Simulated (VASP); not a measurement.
# Band structure of HfS₂, by element

HfS₂ (space group P3̄m1, No. 164), with a = 3.640 Å and c = 6.056 Å. A TB-mBJ calculation with spin–orbit coupling by VASP (7 × 7 × 4 k-points). The size of the dots shows how much of each state lies on each element, as shares of the weight projected on atoms.

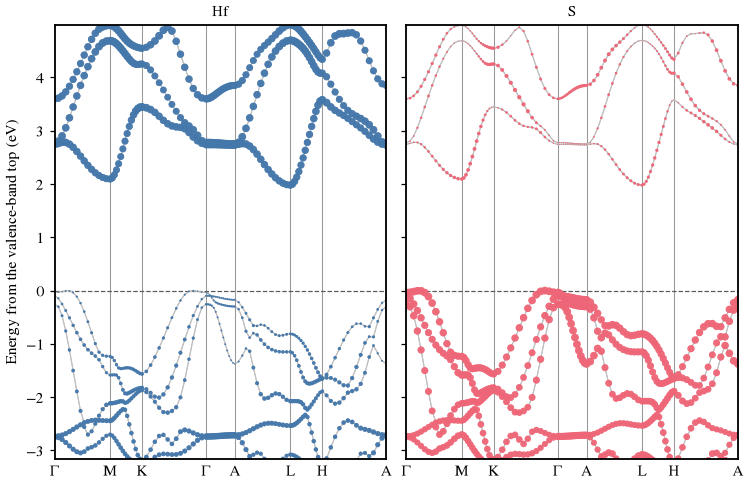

At the valence-band top, between Γ and K (about 20 % of the way from Γ), 96 % of the weight lies on S and 4 % on Hf. At the conduction-band bottom, at L, 86 % of the weight lies on Hf and 14 % on S. On the lines shown, the highest filled state is between Γ and K (about 20 % of the way from Γ), the lowest empty one at L. That makes an indirect gap of 1.98 eV. Vertical transitions start at 2.72 eV, between Γ and M (about 40 % of the way from Γ). Another maximum, between Γ and M (about 20 % of the way from Γ), lies only 4 meV lower.

The run (VASP, SCF and bands, TB-mBJ, spin-orbit, HfS2, 3 atoms, k-mesh 7×7×4, cutoff 400 eV) took 5.2 min on 4 MPI ranks of AMD EPYC 7R43 (Zen 3), shared host.
